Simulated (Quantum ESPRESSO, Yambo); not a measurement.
# SiC (F-43m): Bethe-Salpeter spectra with Yambo, part 4 of 4

How far does the k mesh set the exciton binding of SiC (F-43m)?

Quantum ESPRESSO 7.5 and Yambo 5.3.0; PBE and many-body steps on it, plane waves. Known limits of the many-body steps: not at the basis limit; coarse k mesh; bindings not settled in the k mesh.

So far. Step 16 (Triplet (no exchange term)): The lowest triplet lies at 5.279 eV; without spin-orbit coupling triplets are dark, so no spectrum is read. Step 17 (Empty states on the mesh, 10×10×10 mesh, 12 bands): On this mesh the gap is 1.361 eV.

## 19. k mesh (10×10×10)

This step: Bethe-Salpeter equation on PBE with a scissors shift, plane waves, norm-conserving pseudopotentials.

bse12.in

```
optics
bss
bse
em1s
dipoles
rim_cut
RandQpts= 1000000
RandGvec= 1 RL
Chimod= "HARTREE"
BSKmod= "SEX"
BSEmod= "resonant"
BSSmod= "d"
BSENGexx= 20 Ry
BSENGBlk= 4 Ry
% BSEQptR
 1 | 1 |
%
% BSEBands
 2 | 5 |
%
% BEnRange
 0 | 8 | eV
%
% BDmRange
 0.1 | 0.1 | eV
%
BEnSteps= 161
% BLongDir
 1 | 0 | 0 |
%
% BndsRnXs
 1 | 12 |
%
NGsBlkXs= 4 Ry
% LongDrXs
 1 | 1 | 1 |
%
% KfnQP_E
 0.986 | 1.0 | 1.0 |
%
WRbsWF
FFTGvecs= 33 Ry
```

Launch:

```
$ OMP_NUM_THREADS=1 mpirun -n 4 yambo -F bse12.in -J bse12 -C bse12 > bse12.log
```

What it wrote:

```text
 Yambo, version 5.3.0

 [02] CORE Variables Setup
 =========================

  [... cell, symmetries and grids as in the set-up ...]

  [02.05] Energies & Occupations
  ==============================

  [X] === General ===
  [X] Electronic Temperature                        :  0.000000  0.000000 [eV K]
  [X] Bosonic    Temperature                        :  0.000000  0.000000 [eV K]
  [X] Finite Temperature mode                       : no
  [X] El. density                                   :  0.38662E+24 [cm-3]
[...]
[08.01.04] Independent Particles properties @q1
   ===============================================

   ==========================================================

   [BSE] Exchange components :  229
   [BSE] Correlation components :   27  229

    [08.01.05.01] Screened interaction header I/O
    =============================================

    [08.01.05.02] Main kernel loop
    ==============================

    [08.01.05.03] Wave-Function Phases
    ==================================

    [BSE] WF phases found       :  82.34707 [o/o]

   [08.01.06] BSE solver(s) @q1
   ============================

   [08.01.07] Diago Solver @q1
   ===========================

 [11] Game Over & Game summary
```

This step gave:

```
transitions in the window                                      : 3000
direct gap of the transition levels                            : 5.539 eV
lowest state                                                   : 5.332 eV
first strong exciton (over a fiftieth of the strongest listed) : 5.334 eV
binding of the lowest state below the direct gap               : 0.2068 eV
Coulomb term of one mesh cell                                  : 0.2229 eV
```

The binding is 0.93 times the screened Coulomb term of one mesh cell (0.22 eV), so it is not shown settled.

The lowest state lies at 5.332 eV, 0.207 eV under the direct gap.

The ε₂ has structure finer than the step of the table below, so its rows give means over 0.5 eV, whole bins alone (the curve runs from 0 to 8 eV). Peaks (eV: height): BSE 5.80: 10.3, 6.25: 20.7, 7.00: 30.6; no electron-hole interaction 7.35: 21.1, 7.95: 27.7.

Field along x; broadening 0.1 eV; transition window only. Limits: finite bands, cutoff and mesh; exciton not shown settled in the k mesh. Table of ε₂ by photon energy; means over each step:

```csv
photon energy (eV),BSE,no electron-hole interaction
0.5,0.0324,0.0257
1.0,0.0385,0.0299
1.5,0.0464,0.0353
2.0,0.0573,0.0423
2.5,0.0725,0.0517
3.0,0.0953,0.0648
3.5,0.132,0.0841
4.0,0.198,0.115
4.5,0.350,0.171
5.0,1.20,0.317
5.5,6.32,1.42
6.0,9.70,3.88
6.5,14.3,6.88
7.0,21.2,9.06
7.5,12.6,17.4
```

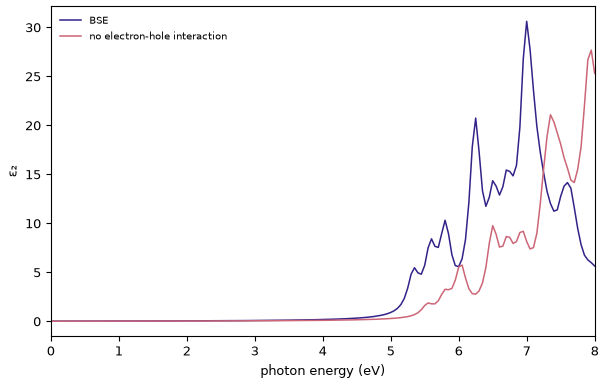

ε₂, plotted against photon energy.

## 20. Triplet (no exchange term)

bse13.in, as its differences from bse12.in of step 19:

```diff
@@ -12,3 +12,3 @@
 BSSmod= "d"
-BSENGexx= 20 Ry
+BSENGexx= 1 RL
 BSENGBlk= 4 Ry
```

Launch:

```
$ OMP_NUM_THREADS=1 mpirun -n 4 yambo -F bse13.in -J bse13,bse12_W -C bse13 > bse13.log
```

What it wrote:

```text
 Yambo, version 5.3.0

 [02] CORE Variables Setup
 =========================

  [... cell, symmetries and grids as in the set-up ...]

  [02.05] Energies & Occupations
  ==============================

  [X] === General ===
  [X] Electronic Temperature                        :  0.000000  0.000000 [eV K]
  [X] Bosonic    Temperature                        :  0.000000  0.000000 [eV K]
  [X] Finite Temperature mode                       : no
  [X] El. density                                   :  0.38662E+24 [cm-3]
[...]
[06] Dipoles
 ============

  [06.01] Setup: observables and procedures
  =========================================

  [WARNING] [r,Vnl^pseudo] included in position and velocity dipoles.

  [WARNING] In case H contains other non local terms, these are neglected

 [07] Static Dielectric Matrix
 =============================

    [08.01.05.02] Main kernel loop
    ==============================

    [08.01.05.03] Wave-Function Phases
    ==================================

    [BSE] WF phases found       :  82.34707 [o/o]

   [08.01.06] BSE solver(s) @q1
   ============================

   [08.01.07] Diago Solver @q1
   ===========================

 [11] Game Over & Game summary
```

The lowest triplet lies at 5.326 eV; without spin-orbit coupling triplets are dark, so no spectrum is read.

## 21. Empty states on the mesh, 12×12×12 mesh, 12 bands

This step: Quantum ESPRESSO 7.5; DFT, PBE, plane waves, norm-conserving pseudopotentials.

pw.in

```
&control
  calculation = 'nscf'
  prefix = 'x'
  outdir = 'o'
  pseudo_dir = 'pseudo'
/
&system
  ibrav = 0
  nat = 2
  ntyp = 2
  ecutwfc = 74.0
  nbnd = 12
  force_symmorphic = .true.
/
&electrons
  conv_thr = 1e-9
  electron_maxstep = 80
  diago_full_acc = .true.
  diago_thr_init = 5e-6
/
ATOMIC_SPECIES
  Si 28.085 Si.upf
  C 12.011 C.upf
CELL_PARAMETERS angstrom
  -0.0000000000 2.1790000000 2.1790000000
  2.1790000000 -0.0000000000 2.1790000000
  2.1790000000 2.1790000000 -0.0000000000
ATOMIC_POSITIONS crystal
  Si 0.0000000000 0.0000000000 0.0000000000
  C 0.2500000000 0.2500000000 0.2500000000
K_POINTS automatic
  12 12 12 0 0 0
```

Launch:

```
$ OMP_NUM_THREADS=1 mpirun -n 4 pw.x -nk 4 -in pw.in > pw.out
```

What it wrote:

```text
[banner, memory and clock lines left out]
Program PWSCF v.7.5 starts

     Atomic positions and unit cell read from directory:
     o/x.save/

     Message from routine setup:
     using ibrav=0 with symmetry is DISCOURAGED, use correct ibrav instead

     G-vector sticks info

     bravais-lattice index     =            0
     lattice parameter (alat)  =       5.8233  a.u.
     unit-cell volume          =     139.6363 (a.u.)^3
     number of atoms/cell      =            2
     number of atomic types    =            2
     number of electrons       =         8.00
[...]
-5.9135   9.4961   9.4961   9.4961  15.7194  16.8074  16.8074  16.8074
    24.0247  24.0247  25.9551  26.7794

          k = 0.0589 0.0589-0.0589 (  1462 PWs)   bands (ev):

    -5.7778   8.7681   9.4010   9.4010  15.9622  16.9576  16.9826  16.9826
    23.2822  23.2822  25.8982  26.9845

          k = 0.1179 0.1179-0.1179 (  1489 PWs)   bands (ev):

    -5.3746   7.1224   9.1655   9.1655  15.8365  17.3236  17.3236  17.8449
    22.4957  22.4957  25.1676  28.4713

          k = 0.1768 0.1768-0.1768 (  1489 PWs)   bands (ev):

     [... further k-points ...]

     highest occupied, lowest unoccupied level (ev):     9.4961   10.8574

     XML data file, pseudopotentials, collected wavefunctions
```

The job ended after 2.3 s (4 MPI ranks; peak memory 0.18 GiB).

Numbers from this step:

| Property | Result |
| --- | --- |
| gap | 1.361 eV |
| k of the valence top | 0, 0, 0 |
| k of the conduction bottom | 0, -0.5, -0.5 |
| least direct gap | 4.553 eV |
| k points computed | 72 |
| lowest point of the top converged band, above the valence top | 17.28 eV |

On this mesh the gap is 1.361 eV.

## 22. Conversion and set-up

This step: Yambo 5.3.0; conversion and set-up on PBE, plane waves, norm-conserving pseudopotentials.

Launch:

```
$ (cd o/x.save; p2y > p2y.log; mv SAVE ../..); yambo > setup.log
```

What it wrote:

```text
 Yambo, version 5.3.0

 [02] CORE Variables Setup
 =========================

  [02.01] Unit cells
  ==================

  Cell kind             :  FCC
  Atoms in the cell     :  Si  C
  number of Si atoms    :  1
  number of C  atoms    :  1

  List of atomic masses
  Mass of Si    :  28.08500
  Mass of C     :  12.01100

  List of atomic coordinates    : [cc]
  Si1       :  0.000000  0.000000  0.000000  order 1
  C1       :  2.058857  2.058857  2.058857  order 2

  Alat factors          :  4.117713  4.117713  4.117713 [a.u.]
  Direct lattice volume :  139.6363 [a.u.]
[...]
Q [ 2]         [rlu]: -0.72797E-18 -0.72797E-18  0.83333E-01
 Q [ 3]         [rlu]:  0.16734E-16  0.16734E-16  0.16667
[...]
Q [ 8]         [rlu]:  0.98813E-17  0.83333E-01  0.83333E-01
 Q [ 9]         [rlu]:  0.40550E-17  0.83333E-01  0.16667
 Q [10]         [rlu]:  0.28560E-17  0.83333E-01  0.25000
     [... 38 further rows ...]
 Q [49]         [rlu]:  0.083333  0.250000  0.333333
 Q [50]         [rlu]:  0.083333  0.250000  0.416667

 Remaining 22 points informations can be written running with -fatlog

  [03.01] X indexes
  =================

   [03.01.01] Sigma indexes
   ========================

 [06] Game Over & Game summary
```

## 23. k mesh (12×12×12)

This step: Bethe-Salpeter equation on PBE with a scissors shift, plane waves, norm-conserving pseudopotentials.

bse15.in, as its differences from bse13.in of step 20:

```diff
@@ -12,3 +12,3 @@
 BSSmod= "d"
-BSENGexx= 1 RL
+BSENGexx= 20 Ry
 BSENGBlk= 4 Ry
```

Launch:

```
$ OMP_NUM_THREADS=1 mpirun -n 4 yambo -F bse15.in -J bse15 -C bse15 > bse15.log
```

What it wrote:

```text
 Yambo, version 5.3.0

 [02] CORE Variables Setup
 =========================

  [... cell, symmetries and grids as in the set-up ...]

  [02.05] Energies & Occupations
  ==============================

  [X] === General ===
  [X] Electronic Temperature                        :  0.000000  0.000000 [eV K]
  [X] Bosonic    Temperature                        :  0.000000  0.000000 [eV K]
  [X] Finite Temperature mode                       : no
  [X] El. density                                   :  0.38662E+24 [cm-3]
[...]
[08.01.04] Independent Particles properties @q1
   ===============================================

   ==========================================================

   [BSE] Exchange components :  229
   [BSE] Correlation components :   27  229

    [08.01.05.01] Screened interaction header I/O
    =============================================

    [08.01.05.02] Main kernel loop
    ==============================

    [08.01.05.03] Wave-Function Phases
    ==================================

    [BSE] WF phases found       :  85.64091 [o/o]

   [08.01.06] BSE solver(s) @q1
   ============================

   [08.01.07] Diago Solver @q1
   ===========================

 [11] Game Over & Game summary
```

This step gave:

```
transitions in the window                                      : 5184
direct gap of the transition levels                            : 5.539 eV
lowest state                                                   : 5.363 eV
first strong exciton (over a fiftieth of the strongest listed) : 5.364 eV
binding of the lowest state below the direct gap               : 0.1765 eV
Coulomb term of one mesh cell                                  : 0.1865 eV
```

The binding is 0.95 times the screened Coulomb term of one mesh cell (0.19 eV), so it is not shown settled.

The lowest state lies at 5.363 eV, 0.176 eV under the direct gap.

The ε₂ has structure finer than the step of the table below, so its rows give means over 0.5 eV, whole bins alone (the curve runs from 0 to 8 eV). Peaks (eV: height): BSE 6.65: 18.6, 7.20: 28.3; no electron-hole interaction 7.00: 13.0, 7.80: 24.5.

Field along x; broadening 0.1 eV; transition window only. Limits: finite bands, cutoff and mesh; exciton not shown settled in the k mesh. The ε₂ by photon energy; means over each step:

```csv
photon energy (eV),BSE,no electron-hole interaction
0.5,0.0320,0.0254
1.0,0.0380,0.0295
1.5,0.0458,0.0347
2.0,0.0564,0.0416
2.5,0.0713,0.0507
3.0,0.0933,0.0635
3.5,0.129,0.0821
4.0,0.192,0.112
4.5,0.332,0.164
5.0,0.993,0.294
5.5,5.83,1.29
6.0,9.71,3.35
6.5,15.5,6.04
7.0,19.8,10.6
7.5,13.4,17.7
```

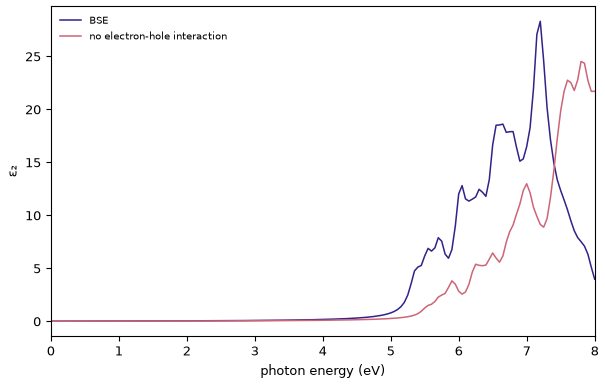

ε₂ against photon energy.

## 24. Triplet (no exchange term)

bse16.in, as its differences from bse15.in of step 23:

```diff
@@ -12,3 +12,3 @@
 BSSmod= "d"
-BSENGexx= 20 Ry
+BSENGexx= 1 RL
 BSENGBlk= 4 Ry
```

Launch:

```
$ OMP_NUM_THREADS=1 mpirun -n 4 yambo -F bse16.in -J bse16,bse15_W -C bse16 > bse16.log
```

What it wrote:

```text
 Yambo, version 5.3.0

 [02] CORE Variables Setup
 =========================

  [... cell, symmetries and grids as in the set-up ...]

  [02.05] Energies & Occupations
  ==============================

  [X] === General ===
  [X] Electronic Temperature                        :  0.000000  0.000000 [eV K]
  [X] Bosonic    Temperature                        :  0.000000  0.000000 [eV K]
  [X] Finite Temperature mode                       : no
  [X] El. density                                   :  0.38662E+24 [cm-3]
[...]
[06] Dipoles
 ============

  [06.01] Setup: observables and procedures
  =========================================

  [WARNING] [r,Vnl^pseudo] included in position and velocity dipoles.

  [WARNING] In case H contains other non local terms, these are neglected

 [07] Static Dielectric Matrix
 =============================

    [08.01.05.02] Main kernel loop
    ==============================

    [08.01.05.03] Wave-Function Phases
    ==================================

    [BSE] WF phases found       :  85.64091 [o/o]

   [08.01.06] BSE solver(s) @q1
   ============================

   [08.01.07] Diago Solver @q1
   ===========================

 [11] Game Over & Game summary
```

The lowest triplet lies at 5.357 eV; without spin-orbit coupling triplets are dark, so no spectrum is read.

## 25. Spectrum in a wider window

bse17.in

```
optics
bss
bse
em1s
dipoles
rim_cut
RandQpts= 1000000
RandGvec= 1 RL
Chimod= "HARTREE"
BSKmod= "SEX"
BSEmod= "resonant"
BSSmod= "h"
BSENGexx= 20 Ry
BSENGBlk= 4 Ry
% BSEQptR
 1 | 1 |
%
% BSEBands
 2 | 8 |
%
% BEnRange
 0 | 11 | eV
%
% BDmRange
 0.1 | 0.1 | eV
%
BEnSteps= 111
% BLongDir
 1 | 0 | 0 |
%
% BndsRnXs
 1 | 12 |
%
NGsBlkXs= 4 Ry
% LongDrXs
 1 | 1 | 1 |
%
% KfnQP_E
 0.986 | 1.0 | 1.0 |
%
BSHayTrs= -0.02
FFTGvecs= 33 Ry
```

Launch:

```
$ OMP_NUM_THREADS=1 mpirun -n 4 yambo -F bse17.in -J bse17,bse15_W -C bse17 > bse17.log
```

What it wrote:

```text
 Yambo, version 5.3.0

 [02] CORE Variables Setup
 =========================

  [... cell, symmetries and grids as in the set-up ...]

  [02.05] Energies & Occupations
  ==============================

  [X] === General ===
  [X] Electronic Temperature                        :  0.000000  0.000000 [eV K]
  [X] Bosonic    Temperature                        :  0.000000  0.000000 [eV K]
  [X] Finite Temperature mode                       : no
  [X] El. density                                   :  0.38662E+24 [cm-3]
[...]
============================

   [08.01.07] Haydock Solver in the optics basis @q1 using the hermitian scheme
   ============================================================================

   Accuracy (requested)      : -0.020000 [o/o]

   [WARNING] [EPS_extend] Possible inaccuracy in the EPS prolungation

   [WARNING] [EPS_extend] Possible inaccuracy in the EPS prolungation

   [WARNING] [EPS_extend] Possible inaccuracy in the EPS prolungation

[...]
[WARNING] [EPS_extend] Possible inaccuracy in the EPS prolungation

   [WARNING] [EPS_extend] Possible inaccuracy in the EPS prolungation
   Iterations                :  123

 [11] Game Over & Game summary
```

Numbers from this step:

```
transitions in the window           : 20736
direct gap of the transition levels : 5.539 eV
```

The ε₂ has structure finer than the step of the table below, so its rows give means over 0.5 eV, whole bins alone (the curve runs from 0 to 11 eV). Peaks (eV: height): BSE 7.10: 36.3, 8.90: 13.2; no electron-hole interaction 7.00: 13.1, 7.80: 24.9, 9.50: 20.1.

Field along x; broadening 0.1 eV; transition window only. Limits: finite bands, cutoff and mesh; exciton not shown settled in the k mesh. ε₂ against photon energy; means over each step:

```csv
photon energy (eV),BSE,no electron-hole interaction
0.5,0.0492,0.0357
1.0,0.0579,0.0410
1.5,0.0691,0.0476
2.0,0.0843,0.0561
2.5,0.105,0.0673
3.0,0.136,0.0825
3.5,0.185,0.104
4.0,0.270,0.138
4.5,0.455,0.196
5.0,1.35,0.336
5.5,7.04,1.35
6.0,12.7,3.43
6.5,21.5,6.17
7.0,28.5,10.7
7.5,16.1,18.0
8.0,7.45,21.4
8.5,9.09,9.22
9.0,10.7,11.9
9.5,4.96,15.8
10.0,4.54,8.83
10.5,3.22,7.50
```

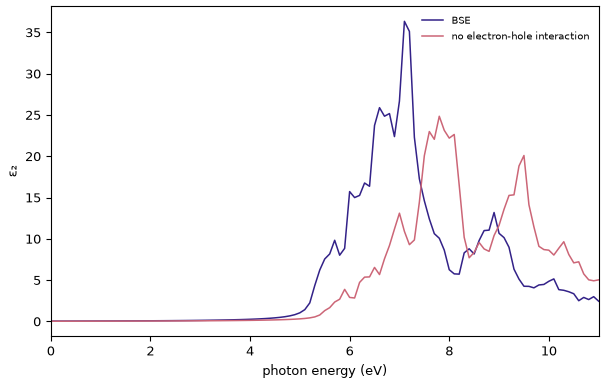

ε₂ against photon energy.

## 26. The runs together

```csv
run,mesh,transitions,broadening (eV),direct gap (eV),lowest state (eV),binding (eV),mesh cell's term (eV),tallest peak (eV),height
excitons,4×4×4,192,0.1,5.539,5.169,0.370,0.420,6.40,121
triplet (no exchange term),4×4×4,192,0.1,5.539,5.128,0.411,0.420,-,-
k mesh (6×6×6),6×6×6,648,0.1,5.539,5.228,0.311,0.344,7.05,38.2
triplet (no exchange term),6×6×6,648,0.1,5.539,5.212,0.327,0.344,-,-
k mesh (8×8×8),8×8×8,1536,0.1,5.539,5.288,0.251,0.274,6.60,25.5
triplet (no exchange term),8×8×8,1536,0.1,5.539,5.279,0.260,0.274,-,-
k mesh (10×10×10),10×10×10,3000,0.1,5.539,5.332,0.207,0.223,7.00,30.6
triplet (no exchange term),10×10×10,3000,0.1,5.539,5.326,0.213,0.223,-,-
k mesh (12×12×12),12×12×12,5184,0.1,5.539,5.363,0.176,0.186,7.20,28.3
triplet (no exchange term),12×12×12,5184,0.1,5.539,5.357,0.182,0.186,-,-
spectrum in a wider window,12×12×12,20736,0.1,5.539,-,-,-,7.10,36.3
```

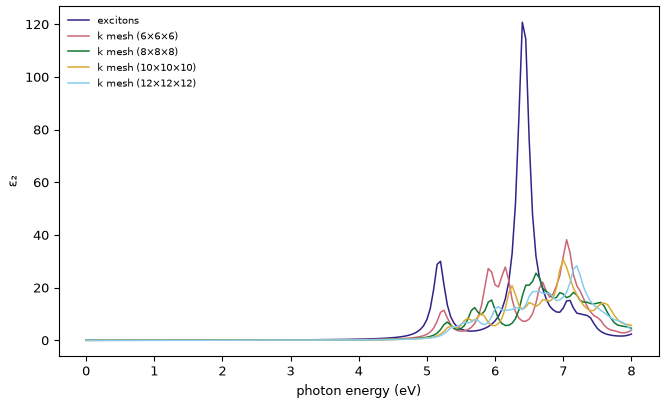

The spectra of the runs.

## 27. Summary of results

```
excitons                   : lowest state 5.169 eV (not settled in the k mesh)
triplet (no exchange term) : lowest state 5.128 eV (not settled in the k mesh)
k mesh (6×6×6)             : lowest state 5.228 eV (not settled in the k mesh)
triplet (no exchange term) : lowest state 5.212 eV (not settled in the k mesh)
k mesh (8×8×8)             : lowest state 5.288 eV (not settled in the k mesh)
triplet (no exchange term) : lowest state 5.279 eV (not settled in the k mesh)
k mesh (10×10×10)          : lowest state 5.332 eV (not settled in the k mesh)
triplet (no exchange term) : lowest state 5.326 eV (not settled in the k mesh)
k mesh (12×12×12)          : lowest state 5.363 eV (not settled in the k mesh)
triplet (no exchange term) : lowest state 5.357 eV (not settled in the k mesh)
```

On the 4×4×4 mesh the lowest exciton lies at 5.169 eV, 0.370 eV below the direct gap; one cell of the mesh carries a screened Coulomb term of 0.42 eV, so this binding is not shown settled. That state is dark or weak; the first strong one lies at 5.179 eV. Bindings below are those of the lowest state. Between the two densest meshes the binding falls by 0.83 of the fall in the mesh cell's term (the screened Coulomb energy of a charge repeated on the supercell that the mesh stands for). The binding is still 0.9 times that term, so the mesh does not resolve the exciton and no limit can be drawn. Triplet (no exchange term), against «excitons (4×4×4)»: the lowest state moves by −0.040 eV (keys changed: BSENGexx). Triplets are dark. k mesh (6×6×6), against «excitons (4×4×4)»: the lowest state moves by +0.059 eV. Triplet (no exchange term), against «k mesh (6×6×6)»: the lowest state moves by −0.015 eV (keys changed: BSENGexx). Triplets are dark. k mesh (8×8×8), against «k mesh (6×6×6)»: the lowest state moves by +0.061 eV. Triplet (no exchange term), against «k mesh (8×8×8)»: the lowest state moves by −0.009 eV (keys changed: BSENGexx). Triplets are dark. k mesh (10×10×10), against «k mesh (8×8×8)»: the lowest state moves by +0.044 eV. Triplet (no exchange term), against «k mesh (10×10×10)»: the lowest state moves by −0.006 eV (keys changed: BSENGexx). Triplets are dark. k mesh (12×12×12), against «k mesh (10×10×10)»: the lowest state moves by +0.030 eV. Triplet (no exchange term), against «k mesh (12×12×12)»: the lowest state stays within 0.01 eV (keys changed: BSENGexx). Triplets are dark. A rigid shift treats all transitions alike. In the G0W0 table the openings from the upper filled bands to the empty bands at the same k run from +0.82 to +1.17 eV (median +0.94), where the shift is +0.99 eV, so peaks stand off by such differences. Lines within a few meV of each other can be one level split by numerical noise, or distinct levels. Screening is static and electronic alone, and only transitions inside the band window count. The 4×4×4 mesh is coarse for this cell, which bears on the long-range parts of exchange and screening.

[Paths, hosts, dates, memory and timing lines, banners, echoed tables and standing remarks are left out of the program output.]

[Logs are printed without paths, hosts, clocks, repeated set-up lines and the standing remarks that a program may print on its own settings, such as how far it seeks lower states.]

[Runs of the session that timed out or met a known fault of the program may be left out.]

[Hosts, paths, dates, database ids (printed as entryN), source tags and the programs' standing remarks are cut or masked in the printed files.]
